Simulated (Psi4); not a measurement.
# B3LYP/6-31G(d) (Cartesian functions) run of C3HN (cyanoacetylene)

Aim: the vertical singlet–triplet gap of C3HN (cyanoacetylene) at B3LYP/6-31G* (Cartesian functions), from 2 runs. 

The calculation is run with Psi4 1.11.

4 further runs of the same task are left out: 4 set aside as unsound or not needed.

**Measured values to compare with.**

From NIST CCCBDB, for the gas: dipole moment 3.72 D.

The runs below are set against these values where they give the same quantity.

## (1) The molecule

The species is C3HN (5 atoms), meant as a singlet with charge 0. SMILES: `C#CC#N`. The coordinates come from a PBE0-D4/def2-TZVP relaxation.

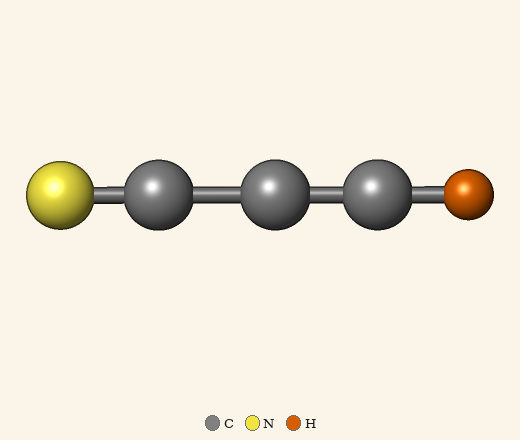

Viewed from a chosen angle; carbon grey, nitrogen yellow, hydrogen orange.

## (2) Energy and forces at B3LYP/6-31G(d) (Cartesian functions)

Contents of calc.in:

```
memory 1600 mb

molecule m {
  C     -0.137800     1.253000     0.148800
  C     -0.000300     0.068900     0.002100
  C      0.157500    -1.280600    -0.165000
  N      0.291100    -2.418400    -0.305600
  H     -0.260600     2.303500     0.278300
  symmetry c1
}

set basis 6-31G*
set reference rks
set puream false
set e_convergence 1e-09
set d_convergence 1e-08
set scf_type pk
set dft_radial_points 99
set dft_spherical_points 590

e, wfn = gradient('b3lyp', return_wfn=True)
print_variables()
```

Started as:

```
$ psi4 calc.in calc.out -n 1
```

calc.out:

```text
[...]
  Running in c1 symmetry.
[...]
  Nuclear repulsion =   77.250015080974137
[...]
  Multiplicity = 1
[...]
  Nalpha       = 13
  Nbeta        = 13
[...]
    Number of basis functions: 62
[...]
   @RKS iter   1:  -169.39216719909987   -4.97727e-01   9.59631e-03 DIIS/ADIIS
[...]
   @RKS iter  11:  -169.57172323613614   -1.02318e-12   2.17266e-09 DIIS
[...]
    Orbital Energies [Eh]
    ---------------------
    Doubly Occupied:
       1A    -14.362387     2A    -10.258509     3A    -10.248952
       4A    -10.246212     5A     -0.932358     6A     -0.811218
       7A     -0.681100     8A     -0.560826     9A     -0.401993
      10A     -0.401993    11A     -0.384750    12A     -0.310285
      13A     -0.310285
[...]
  @RKS Final Energy:  -169.57172323613614
   => Energetics <=
    Nuclear Repulsion Energy =             77.2500150809741370
    One-Electron Energy =                -380.1936052145468921
    Two-Electron Energy =                 152.3082708771744080
    DFT Exchange-Correlation Energy =     -18.9364039797378005
    Empirical Dispersion Energy =           0.0000000000000000
    VV10 Nonlocal Energy =                  0.0000000000000000
    Total Energy =                       -169.5717232361361368
[...]
 Multipole Moments:
 ------------------------------------------------------------------------------------
     Multipole            Electronic (a.u.)      Nuclear  (a.u.)        Total (a.u.)
 ------------------------------------------------------------------------------------
 L = 1.  Multiply by 2.5417464519 to convert [e a0] to [Debye]
 Dipole X            :          0.1461595           -0.3192847           -0.1731252
 Dipole Y            :         -1.2567636            2.7353105            1.4785469
 Dipole Z            :         -0.1554579            0.3381480            0.1826901
 Magnitude           :                                                    1.4998163
[...]
  -Total Gradient:
     Atom            X                  Y                   Z
    ------   -----------------  -----------------  -----------------
       1        0.001918806840    -0.016090277960    -0.001966673275
       2       -0.001501343766     0.012588274262     0.001562453782
       3        0.002764753803    -0.023667865055    -0.002949438907
       4       -0.003344164210     0.028667092880     0.003554836594
       5        0.000162058962    -0.001498011603    -0.000201269941
[...]
```

Run time: 10 s. Hardware: 1 thread of AMD EPYC 7R43 (Zen 3), shared host; peak memory 0.66 GiB.

## (3) The triplet at the same level

Contents of c3hn.json:

```json
{
 "schema_name": "qcschema_input",
 "schema_version": 1,
 "molecule": {
  "schema_name": "qcschema_molecule",
  "schema_version": 2,
  "symbols": ["C", "C", "C", "N", "H"],
  "geometry": [-0.26040426, 2.36782683, 0.28119125, -0.00056692, 0.13020213, 0.00396842, 0.29763186, -2.41998328, -0.31180481, 0.55009927, -4.57011366, -0.5775003, -0.49246263, 4.35298413, 0.52591078],
  "molecular_charge": 0,
  "molecular_multiplicity": 3,
  "fix_symmetry": "c1"
 },
 "driver": "gradient",
 "model": {
  "method": "b3lyp",
  "basis": "6-31G*"
 },
 "keywords": {
  "reference": "uks",
  "puream": false,
  "e_convergence": 1e-09,
  "d_convergence": 1e-08,
  "scf_type": "pk",
  "dft_radial_points": 99,
  "dft_spherical_points": 590,
  "maxiter": 100,
  "scf_properties": ["LOWDIN_CHARGES", "DIPOLE", "MAYER_INDICES"]
 }
}
```

Started as:

```
$ psi4 --qcschema c3hn.json -n 1 --memory 1600MB
```

stdout:

```text
[...]
  Running in c1 symmetry.
[...]
  Nuclear repulsion =   77.250015157316142
[...]
  Multiplicity = 3
[...]
  Nalpha       = 14
  Nbeta        = 12
[...]
    Number of basis functions: 62
[...]
   @UKS iter   1:  -169.23611293333434   -3.41673e-01   8.95680e-03 ADIIS/DIIS
[...]
   @UKS iter  16:  -169.40413808979579   -1.13687e-11   5.73277e-09 DIIS
[...]
   @S^2 Observed:                2.007929028E+00
[...]
    Orbital Energies [Eh]
    ---------------------
    Alpha Occupied:
       1A    -14.361905     2A    -10.266594     3A    -10.255168
       4A    -10.252597     5A     -0.949692     6A     -0.844719
       7A     -0.686371     8A     -0.569428     9A     -0.436452
      10A     -0.407903    11A     -0.392373    12A     -0.363149
      13A     -0.326302    14A     -0.143862
    Alpha Virtual:
      15A     -0.058021    16A      0.082135    17A      0.112394
      18A      0.144279    19A      0.174348    20A      0.298039
      21A      0.387850    22A      0.457841    23A      0.473797
      24A      0.516545    25A      0.552503    26A      0.567687
[...]
  @UKS Final Energy:  -169.40413808979579
   => Energetics <=
    Nuclear Repulsion Energy =             77.2500151573161418
    One-Electron Energy =                -379.9074554967024255
    Two-Electron Energy =                 152.2135475824851483
    DFT Exchange-Correlation Energy =     -18.9602453328946225
    Empirical Dispersion Energy =           0.0000000000000000
    VV10 Nonlocal Energy =                  0.0000000000000000
    Total Energy =                       -169.4041380897957936
[...]
 Multipole Moments:
 ------------------------------------------------------------------------------------
     Multipole            Electronic (a.u.)      Nuclear  (a.u.)        Total (a.u.)
 ------------------------------------------------------------------------------------
 L = 1.  Multiply by 2.5417464519 to convert [e a0] to [Debye]
 Dipole X            :          0.1420029           -0.3192847           -0.1772818
 Dipole Y            :         -1.2219472            2.7353105            1.5133633
 Dipole Z            :         -0.1512171            0.3381480            0.1869309
 Magnitude           :                                                    1.5351354
[...]
  -Total Gradient:
     Atom            X                  Y                   Z
    ------   -----------------  -----------------  -----------------
       1        0.020236258483    -0.174579115300    -0.021679678536
       2       -0.027557439770     0.236721759268     0.029355403389
       3        0.023494477856    -0.200415181521    -0.024804660450
       4       -0.016143805587     0.137679610272     0.017027245249
       5       -0.000029394666     0.000592271364     0.000101614065
[...]
```

The result, in JSON:

```text
{
 "driver": "gradient",
 "model": {
  "method": "b3lyp",
  "basis": "6-31G*"
 },
 "success": true,
 "return_result": [0.02023625848297135, -0.17457911529997133, -0.021679678535688574, -0.027557439770194387, 0.23672175926804148, 0.029355403389034036, 0.023494477855987503, -0.20041518152070303, -0.024804660450396858, -0.016143805586793125, 0.13767961027154807, 0.0170272452489572, -2.9394665913673457e-05, 0.000592271363782565, 0.00010161406486285454],
 "properties": {
  "calcinfo_nbasis": 62,
  "calcinfo_nmo": 62,
  "calcinfo_nalpha": 14,
  "calcinfo_nbeta": 12,
  "calcinfo_natom": 5,
  "nuclear_repulsion_energy": 77.25001515731614,
  "return_energy": -169.4041380897958,
  "return_gradient": [0.02023625848297135, -0.17457911529997133, -0.021679678535688574, -0.027557439770194387, 0.23672175926804148, 0.029355403389034036, 0.023494477855987503, -0.20041518152070303, -0.024804660450396858, -0.016143805586793125, 0.13767961027154807, 0.0170272452489572, -2.9394665913673457e-05, 0.000592271363782565, 0.00010161406486285454],
  "scf_one_electron_energy": -379.9074554967024,
  "scf_two_electron_energy": 152.21354758248515,
  "scf_xc_energy": -18.960245332894623,
  "scf_dipole_moment": [-0.1772818414473018, 1.5133633232992618, 0.18693086085367805],
  "scf_total_energy": -169.4041380897958,
  "scf_total_gradient": [0.02023625848297135, -0.17457911529997133, -0.021679678535688574, -0.027557439770194387, 0.23672175926804148, 0.029355403389034036, 0.023494477855987503, -0.20041518152070303, -0.024804660450396858, -0.016143805586793125, 0.13767961027154807, 0.0170272452489572, -2.9394665913673457e-05, 0.000592271363782565, 0.00010161406486285454],
  "scf_iterations": 16
 }
}
```

It took 20 s on 1 thread of AMD EPYC 7R43 (Zen 3), shared host; peak memory 0.67 GiB.

## (4) What came out

At B3LYP/6-31G* (Cartesian functions):

```
                                        quantity          value
                           singlet: total energy  -169.57172 Eh
                          singlet: dipole moment         3.81 D
                            singlet: HOMO energy       -8.44 eV
                            singlet: LUMO energy       -1.40 eV
                          singlet: HOMO–LUMO gap        7.04 eV
               singlet: largest force on an atom     1.495 eV/Å
                           triplet: total energy  -169.40414 Eh
                          triplet: dipole moment         3.90 D
     triplet: HOMO energy (highest over α and β)       -3.91 eV
                                   triplet: ⟨S²⟩          2.008
               triplet: largest force on an atom    12.348 eV/Å
vertical energy of the triplet above the singlet       4.560 eV
```

In words: At this shape the triplet lies 4.56 eV (440 kJ/mol) above the singlet. The largest force (singlet) is 1.50 eV/Å: the shape isn't a stationary point for this species at this level. At B3LYP/6-31G*: Experiment gives 3.72 D for the dipole moment (NIST CCCBDB), so the computed value is 0.09 D (2.5 %) too high.
